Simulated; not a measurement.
# Single-point calculation, with input and output: SiO₂

- system: SiO₂ (P4₂/nmc, 12 atoms in the cell)
- method: DFT r2SCAN, scalar-relativistic, plane waves, PAW, no spin polarisation

The structure derives from a Materials Project entry. It belongs to a series of runs on one base structure; here: band edges sought over the zone. Figures and captions count atoms from 1; the log counts them from 0 in places.

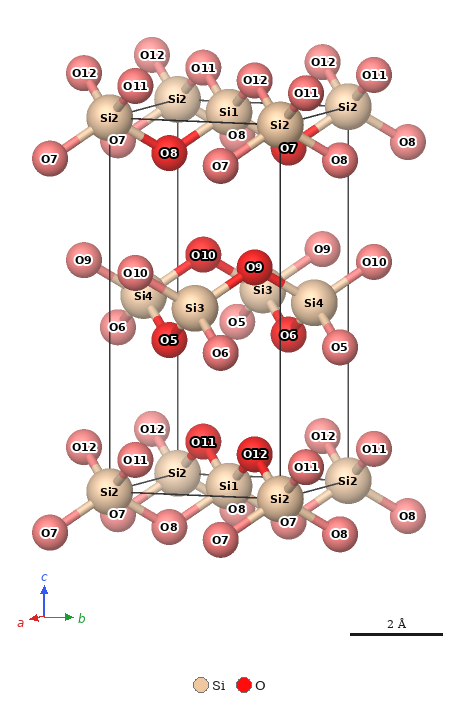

The structure as given in the input (ball-and-stick view of the cell of the calculation, seen slightly off an axis; neighbours outside the cell are drawn fainter; atoms are numbered from 1 in the order of the input). Near neighbours in the crystal (not all of them lie inside the picture): Si has 4 O at 1.64 Å; O has 2 Si at 1.64 Å.

Input file:
```yaml
crystal:
  lattice:
    - [2.8260942173, -2.8260942173, 0.0]
    - [2.8260942173, 2.8260942173, 0.0]
    - [0.0, 0.0, 8.1833104371]
  atoms:
    - { symbol: Si, position: [0.5, 0.5, 0.0] }
    - { symbol: Si, position: [0.0, 0.0, 0.0] }
    - { symbol: Si, position: [0.0, 0.5, 0.5] }
    - { symbol: Si, position: [0.5, 0.0, 0.5] }
    - { symbol: O, position: [0.75, 0.25, 0.397979969] }
    - { symbol: O, position: [0.25, 0.75, 0.397979969] }
    - { symbol: O, position: [0.25, 0.75, 0.897979969] }
    - { symbol: O, position: [0.75, 0.25, 0.897979969] }
    - { symbol: O, position: [0.75, 0.75, 0.602020031] }
    - { symbol: O, position: [0.25, 0.25, 0.602020031] }
    - { symbol: O, position: [0.25, 0.25, 0.102020031] }
    - { symbol: O, position: [0.75, 0.75, 0.102020031] }
basis:
  ecutwfc: 500
kpoints:
  mp_grid: { grid: [6, 6, 4] }
  band_path: { path: [VBM, CBM], npoints: 2 }
hamiltonian:
  xc: r2scan
scf:
  occupations: { method: gaussian, width: 0.02 }
output:
  forces: true
  stress: true
  eigenvalues: true
checkpoint:
  read: start.run
  write: ck
  compress: false
  write_wavefunctions: false
  write_every: 100000
```

Run on 2 threads of Arm Neoverse V2, 128 GiB of memory available, shared host.

Command:
```bash
dft run input.yaml --threads 2 --pin off --max-ram 5120MiB --backend cpu --events-out ev --progress --plain --runs-dir out
```

Log:
```
Engine: dft, aarch64-unknown-linux-gnu
Pseudopotentials: kind: paw
Pseudopotential: Si, paw, valence charge 4, recommended cutoff 500 eV (meta_gga), Si.paw
Pseudopotential: O, paw, valence charge 6, recommended cutoff 500 eV (meta_gga), O.paw
Functional definition: r2SCAN
  parameter k0 = 0.174
  parameter k1 = 0.065
  parameter a1 = 4.9479
  exchange = r2scan_x(k0 = k0, k1 = k1, a1 = a1)
  correlation = r2scan_c
Crystal: 12 atoms, lattice volume = 130.717 Å³
Basis set: ecut = 500 eV, 3325 PW (Γ), exchange–correlation on 120×120×240 points (64 copies of the dense FFT grid, shifted against one another)
Bands: 44, of which v1, the nominal top of the filled ones, is band 32 counted from 1 (31 counted from 0)
Symmetry: 32 space group operations
Space group: P42/nmc (ITA 137), of the structure as read, at distance tolerance 5.1e-5 Å
k-points: 30 of 144
Non-local potential: Si, projectors of the file, l = 0: 2, l = 1: 2, l = 2: 2
Non-local potential: O, projectors of the file, l = 0: 2, l = 1: 2, l = 2: 1
PAW form: soft (Blöchl's): semilocal exchange-correlation on the pseudo side does not see the compensation charge
PAW frozen core: Si, regenerated for the run's functional (the file was generated under x = pbe(κ = 0.804, μ = 0.2195149727645171), c = pbe(β = 0.06672455060314922))
PAW frozen core: O, regenerated for the run's functional (the file was generated under x = pbe(κ = 0.804, μ = 0.2195149727645171), c = pbe(β = 0.06672455060314922))
PAW one-centre angular grid: Si, 302 points (default); XC on 160 Gauss nodes
PAW one-centre angular grid: O, 302 points (default); XC on 160 Gauss nodes
Initial density: read from a saved state, or passed on in memory by an earlier SCF of this step, an earlier step, the calling program or the single point that the run made first
Initial wavefunctions: pseudopotential atomic-orbital guess
Functional: x = r2scan, c = r2scan; τ floored in thin density (d = 2e-4 eV/Å³)
iter 1 solved again at ethr=2.25e-7 eV; its pass at ethr=3.10e-3 eV (dr2=1.44e-4 eV) is discarded
SCF iter   1: F=—  HF=-7117.418388 eV  |F-HF|=—  |Δ(HF+E_count)|=         —  Δρ=1.07e-6  dr2=1.18e-9  dr2_τ=1.64e-10  ethr=2.25e-7  ⟨swp⟩=4.4  Hψ=10382  notcnv=0
eigensolver tolerance schedule: the retry pair's looser diagonalisation over-reported the residual by 122184.79 of it (diagonalisation noise at an unbounded share of the residual, at the tolerance the schedule requests for it); recorded, not acted on — ethr = c·dr2/N_el stays at c = 1.0e-1
preconditioner: auto → Resta (q_TF=auto, 2.422 Å⁻¹)  ε∞=3.1  [insulator: Δε(μ)=5.935 eV  Ē_g=17.822 eV  σ=0.020 eV  W_gap=1.00  n_scr=38 (ndim 8)  ℏωp=26.0 eV  f_vac=0.010  D(μ)=0.00/eV (n_scr^D=0)  ε∞_Penn≈3.1]
SCF iter   2: F=—  HF=-7117.418389 eV  |F-HF|=—  |Δ(HF+E_count)|=   5.24e-7  Δρ=1.25e-6  dr2=1.35e-9  dr2_τ=2.90e-10  ethr=1.84e-12  ⟨swp⟩=8.8  Hψ=5760  notcnv=0
SCF iter   3: F=-7117.418389 eV  HF=-7117.418389 eV  |F-HF|=8.19e-12  |Δ(HF+E_count)|=  1.67e-10  Δρ=6.64e-7  dr2=4.07e-10  dr2_τ=3.77e-11  ethr=1.84e-12  ⟨swp⟩=1.0  Hψ=3469  notcnv=0
SCF 1 converged in 3 iterations: F = -7117.418389 eV  dr2 = 4.07e-10
  greatest PAW one-centre occupation: 0.871 electrons in one spin orbital (limit 2), on the O atom at site 11 (counted from 0), in its partial waves of l = 0
NSCF: frozen V_eff on 40 k-points
NSCF: frozen V_eff on 40 k-points
NSCF: frozen V_eff on 40 k-points
NSCF: frozen V_eff on 37 k-points
NSCF: frozen V_eff on 13 k-points
NSCF: frozen V_eff on 8 k-points
NSCF: frozen V_eff on 16 k-points
NSCF: frozen V_eff on 8 k-points
NSCF: frozen V_eff on 16 k-points
NSCF: frozen V_eff on 3 k-points
NSCF: frozen V_eff on 11 k-points
NSCF: frozen V_eff on 3 k-points
SCF converged after 3 iterations
Free energy (F): -7117.418389 eV
Harris-Foulkes:  -7117.418389 eV  (|F-HF|=8.19e-12)
Internal energy: -7117.418389 eV  (E = F + TS)
E sigma→0 (E₀):  -7117.418389 eV
Fermi energy:    6.853328 eV
--- Per-component energies (eV) ---
  E_band       = -210.310269
  E_kinetic    = 1618.786918
  E_local      = -3440.451094  (includes V_loc(G=0)·N_el)
  E_nonlocal   = 470.733621
  E_hartree    = 1225.254213
  E_xc         = -802.007111
  E_vxc        = -1060.956945  (∫ρ·V_xc dr)
  E_paw        = -3364.900804  (= ΣΔE_a)
  E_vpaw       = -314.878903  (= ΣTr[D̂ρ^β])
  E_aug_tail   = 0.007729  (compensation charges beyond the density's cutoff)
  E_vtau       = 65.940594  (kinetic-family band-sum trace: ∫τ·v_τ [+ j·A + Jᵃ·Aᵃ] dr)
  E_ewald      = -2824.280602
  E_core_change = -0.561259  (= ΣΔE_core)
  E_smearing   = -0.000000  (= −TS)
  E_closure    = 0.000000  (closes the sum)
  Σ components = -7117.418389   (vs F -7117.418389, Δ=0.00e0)
--- Forces (eV/Å), atoms counted from 1 ---
  atom   1  Si     0.00000000     0.00000000    -0.00000000
  atom   2  Si     0.00000000     0.00000000    -0.00000000
  atom   3  Si    -0.00000000    -0.00000000    -0.00000000
  atom   4  Si    -0.00000000    -0.00000000    -0.00000000
  atom   5  O     -0.00000000    -0.00000000    -0.00880384
  atom   6  O      0.00000000    -0.00000000    -0.00880384
  atom   7  O     -0.00000000     0.00000000    -0.00880384
  atom   8  O     -0.00000000     0.00000000    -0.00880384
  atom   9  O     -0.00000000     0.00000000     0.00880384
  atom  10  O     -0.00000000     0.00000000     0.00880384
  atom  11  O     -0.00000000     0.00000000     0.00880384
  atom  12  O     -0.00000000     0.00000000     0.00880384
  max |Σ_I F_I| component: 2.08e-17 eV/Å
--- Stress (GPa, compression-positive) ---
       -0.020693       0.000000       0.000000
        0.000000      -0.020693       0.000000
        0.000000       0.000000       0.069813
  P = ⅓ Tr σ = 0.0095 GPa (0.095 kbar)
--- Band table (eV; the first three rows and the last of 30) ---
  k-point 0: bands = ["-16.9996", "-16.8344", "-14.5664", "-14.5664", "-14.5514", "-14.5514", "-14.4378", "-14.1913", "-4.5451", "-4.5451", "-1.2185", "-1.2185", "-0.5796", "-0.5796", "-0.4601", "-0.4601", "-0.2471", "-0.0531", "-0.0531", "0.7913", "0.8257", "1.3743", "1.3743", "1.7136", "1.7136", "2.3580", "3.1859", "3.1859", "3.3145", "3.3145", "3.5212", "3.5212", "9.8210", "11.3471", "11.3984", "12.0033", "12.0033", "12.1803", "13.4335", "13.4335", "17.9372", "17.9987", "18.1881", "18.1881"]
  k-point 1: bands = ["-16.9771", "-16.8606", "-14.5642", "-14.5642", "-14.5536", "-14.5536", "-14.3999", "-14.2258", "-4.5447", "-4.5447", "-1.2261", "-1.2261", "-0.5751", "-0.5751", "-0.4649", "-0.4649", "-0.1776", "-0.0416", "-0.0416", "0.3646", "1.3184", "1.4214", "1.4214", "1.6612", "1.6612", "2.2089", "3.1803", "3.1803", "3.3233", "3.3233", "3.5127", "3.5127", "10.0280", "11.1345", "11.4655", "12.0542", "12.1945", "12.1945", "13.2010", "13.2010", "17.7278", "17.8445", "18.2350", "18.2350"]
  k-point 2: bands = ["-16.9206", "-16.9206", "-14.5589", "-14.5589", "-14.5589", "-14.5589", "-14.3111", "-14.3111", "-4.5443", "-4.5443", "-1.2337", "-1.2337", "-0.5703", "-0.5703", "-0.4702", "-0.4702", "-0.0303", "-0.0303", "0.0291", "0.0291", "1.5387", "1.5387", "1.5387", "1.5387", "1.8213", "1.8213", "3.1746", "3.1746", "3.3331", "3.3331", "3.5033", "3.5033", "10.5539", "10.5539", "11.7559", "11.7559", "12.6776", "12.6776", "12.6776", "12.6776", "17.6971", "17.6971", "18.3131", "18.3131"]
  k-point 29: bands = ["-15.3383", "-15.3383", "-15.3383", "-15.3383", "-14.9562", "-14.9562", "-14.9562", "-14.9562", "-3.7672", "-3.7672", "-3.7672", "-3.7672", "-0.7089", "-0.7089", "-0.7089", "-0.7089", "-0.0290", "-0.0290", "-0.0290", "-0.0290", "2.0556", "2.0556", "2.0556", "2.0556", "3.1414", "3.1414", "3.1414", "3.1414", "3.5403", "3.5403", "3.5403", "3.5403", "13.0864", "13.0864", "13.0864", "13.0864", "15.4008", "15.4008", "15.4008", "15.4008", "16.1699", "16.1699", "16.1699", "16.1699"]
```

Key numbers:

| quantity | value |
| --- | --- |
| outcome | converged |
| space group (tolerance 0.01 Å) | P4₂/nmc (137) |
| electrons treated | 64 |
| free energy | −7117.4184 eV |
| Fermi energy | 6.853 eV |
| gap on the k-point mesh | 5.94 eV |
| gap on the band path | 5.93 eV |
| pressure | 0.01 GPa |
| largest force (length of the vector) | 0.009 eV/Å |
| wall time | 38 s (CPU time 75 s) |
| peak memory | 0.66 GiB |
